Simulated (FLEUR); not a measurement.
## Sr: 7 runs along one coordinate

System: Sr (Fm-3m, 1 atom in the cell).
Method: Kohn-Sham DFT of a periodic cell, PBEsol, all-electron, no spin polarisation (FLEUR MaX-R8.1 (later development tree)).

The 7 runs differ only in the geometry, by an even scaling of the cell at fixed fractional positions. The structure derives from an entry of the Crystallography Open Database.

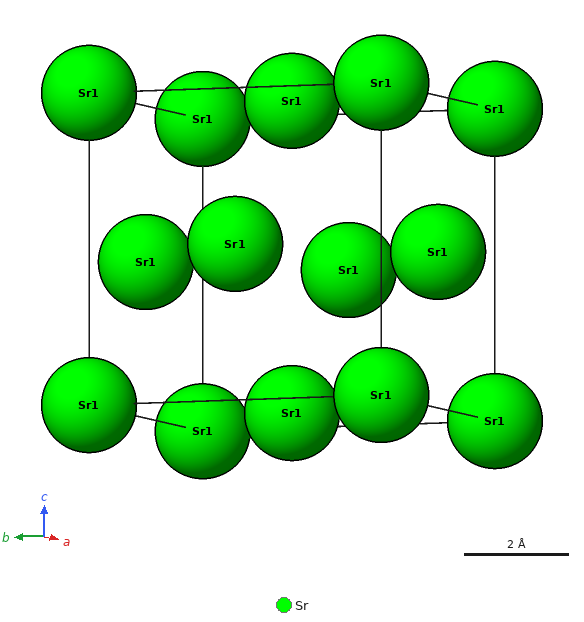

Figure 1. The structure of run 4 (spheres-only view of the cell 4 times as large as that of the calculation, set on its symmetry axes, seen at an oblique angle; atoms are numbered from 1 in the order of the input). An atom can appear more than once, as a periodic image.

**Input of run 4**
```
<?xml version="1.0" encoding="UTF-8" standalone="no"?>
<fleurInput fleurInputVersion="0.39">
   <comment>
      Sr                                                                                                  
   </comment>
   <calculationSetup>
      <cutoffs Kmax="4.1" Gmax="12.7" GmaxXC="12.7" numbands="0"/>
      <scfLoop itmax="60" minDistance="0.00001" maxIterBroyd="15" imix="Anderson" alpha="0.05" precondParam="0.0" spinf="2.0" sdNocoIR="T"/>
      <coreElectrons ctail="T" frcor="F" kcrel="0" coretail_lmax="0"/>
      <xcFunctional name="PBEs" relativisticCorrections="F"/>
      <magnetism jspins="1"/>
      <soc l_soc="F" theta="0.0" phi="0.0" spav="F"/>
      <expertModes spex="0" secvar="F"/>
      <geometryOptimization l_f="T" forcealpha="1.0" forcemix="BFGS" epsdisp="0.0005" epsforce="0.0002"/>
      <ldaU l_linMix="F" mixParam="0.05" spinf="1.0"/>
   </calculationSetup>
   <cell>
      <bzIntegration valenceElectrons="10.0" mode="hist" fermiSmearingEnergy="0.00183747">
         <kPointListSelection listName="default-1"/>
         <!-- k-points included here -->
         <xi:include xmlns:xi="http://www.w3.org/2001/XInclude" href="kpts.xml"> </xi:include>
      </bzIntegration>
      <!-- symmetry operations included here -->
      <xi:include xmlns:xi="http://www.w3.org/2001/XInclude" href="sym.xml"> </xi:include>
      <bulkLattice scale="1.0">
         <bravaisMatrix>
            <row-1>    0.0000000000000000     5.7492082751768097     5.7492082751768097</row-1>
            <row-2>    5.7492082751768097     0.0000000000000000     5.7492082751768097</row-2>
            <row-3>    5.7492082751768097     5.7492082751768097     0.0000000000000000</row-3>
         </bravaisMatrix>
      </bulkLattice>
   </cell>
   <atomSpecies>
      <species name="Strontium (Sr)" element="Sr" atomicNumber="38">
         <mtSphere radius="2.66" gridPoints="879" logIncrement="0.014"/>
         <atomicCutoffs lmax="10" lnonsphr="10"/>
         <electronConfig flipSpins="F">
            <coreConfig>(1s1/2) (2s1/2) (2p1/2) (2p3/2) (3s1/2) (3p1/2) (3p3/2) (3d3/2) (3d5/2)</coreConfig>
            <valenceConfig>(4s1/2) (4p1/2) (4p3/2) (5s1/2)</valenceConfig>
         </electronConfig>
         <energyParameters s="5" p="4" d="4" f="4"/>
         <lo type="SCLO" l="0" n="4" eDeriv="0"/>
         <lo type="HELO" l="1" n="5" eDeriv="0"/>
         <lo type="HELO" l="1" n="5" eDeriv="1"/>
         <lo type="SCLO" l="2" n="4" eDeriv="2"/>
         <lo type="SCLO" l="3" n="4" eDeriv="2"/>
      </species>
   </atomSpecies>
   <atomGroups>
      <atomGroup species="Strontium (Sr)">
         <relPos label="                   1">.0000000000 .0000000000 .0000000000</relPos>
         <force calculate="T" relaxXYZ="TTT"/>
      </atomGroup>
   </atomGroups>
   <output dos="F" band="F" slice="F">
      <checks vchk="F" cdinf="F"/>
      <bandDOS minEnergy="-.5*Htr" maxEnergy="0.5*Htr" sigma="0.015" storeEVData="T"/>
      <vacuumDOS vacdos="F" integ="F" star="F" nstars="0" locx1="0.0" locy1="0.0" locx2="0.0" locy2="0.0" nstm="0" tworkf="0.0"/>
      <unfoldingBand unfoldBand="F" supercellX="1" supercellY="1" supercellZ="1"/>
      <plotting iplot="0" polar="F">
         <plot TwoD="T" vec1="  1.0  0.0  0.0" vec2="  0.0  1.0  0.0" vec3="  0.0  0.0  1.0" zero="  0.0  0.0  0.0" file="plot"/>
      </plotting>
      <chargeDensitySlicing numkpt="0" minEigenval="0.0" maxEigenval="0.0" nnne="0" pallst="F"/>
      <specialOutput eonly="F"/>
      <moessbauerParams electricFieldGradient="T" isomerShift="T" coreHyperfine="T" valenceHyperfine="T"/>
      <magneticCircularDichroism mcd="F" energyLo="-10.0" energyUp="0.0"/>
   </output>
  <!-- We include the file relax.xml here to enable relaxations (see documentation) -->
  <xi:include xmlns:xi="http://www.w3.org/2001/XInclude" href="relax.xml"> <xi:fallback/> </xi:include>
</fleurInput>
```

Command:
```bash
inpgen -f crystal.txt -profile fastHighL; fleur_MPI
```

Run 2 has the same physical settings and fractional positions; its lattice vectors (Å) are:
```
   0.000000    3.001232    3.001232
   3.001232    0.000000    3.001232
   3.001232    3.001232    0.000000
```

**Results, with one run withheld**

```csv
run,volume per atom (Å³),"free energy per atom, from the lowest run given (meV)"
1,52.940,0.00
2,54.067,?
3,55.193,6.85
4,56.319,12.50
5,57.446,19.45
6,58.572,27.58
7,59.698,36.79
```

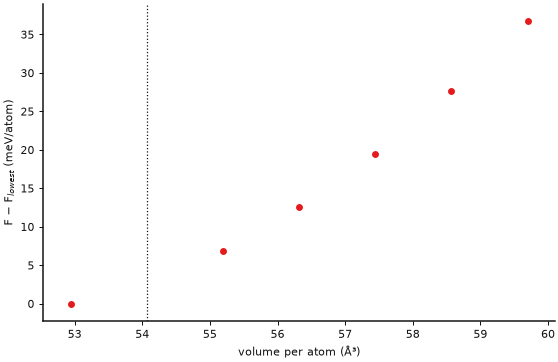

Figure 2. Free energy per atom of the runs given; the dotted line marks run 2.

Fit the runs given and predict run 2.

A cubic polynomial in V^(−2/3) (the Birch–Murnaghan form), fitted to the 6 runs given, misses them by under 0.01 meV per atom. With x = V^(−2/3) − 0.06782 Å⁻², it reads F = 14.226 − 7405.5 x + 9.2089e+05 x² − 3.5961e+06 x³ (meV per atom). At run 2 it gives 2.64 meV per atom, and the run itself gives 2.64. The fit has no minimum inside this range.

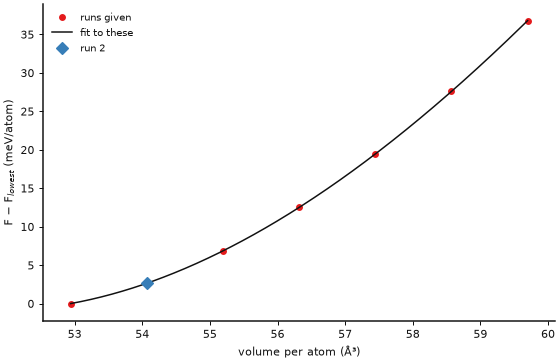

Figure 3. The fit and the withheld run.

**Output (run 2)**
```
Welcome to FLEUR        (www.flapw.de)
      MaX-Release 8.1          (www.max-centre.eu)

 ========== k-point set info ==========
 Selected k-point list: default-1
 k-point list type: mesh
 8 x 8 x 8
 Number of k points: 29

 ------------Calculation Setup---------------------------
 Number of MPI-tasks      :            1
 Number of PE/node        :            1
 Number of OMP-threads    :            1
 Most efficient MPI parallelization for:
           1          29
 Additional eigenvalue parallelization possible
 Number of basis functions:          479
 Approximate size of matrices (H+S) per k-point:         0.003 GB
 --------------------------------------------------------

 Iteration:     1   Distance:       1.46244376 me/bohr^3

 Iteration:     2   Distance:       1.38872997 me/bohr^3

 Iteration:     3   Distance:       0.19166595 me/bohr^3

 Iteration:     4   Distance:       0.14987692 me/bohr^3

 Iteration:     5   Distance:       0.02621274 me/bohr^3

 Iteration:     6   Distance:       0.00501238 me/bohr^3

 Iteration:     7   Distance:       0.00383012 me/bohr^3

 Iteration:     8   Distance:       0.00043595 me/bohr^3

 Iteration:     9   Distance:       0.00002988 me/bohr^3

 Iteration:    10   Distance:       0.00002438 me/bohr^3

 Iteration:    11   Distance:       0.00000171 me/bohr^3

 ********************************************************************
 Run finished successfully
 Stop message:
   all done
 ********************************************************************
```

Wall-clock times: PBEsol equation of state (6 runs), 14 to 16 s each; PBEsol single point, 19 s. They ran on one thread of Intel Xeon 6975P-C (Granite Rapids). This isn't a like-for-like benchmark. The hosts were shared, so the times are rough.
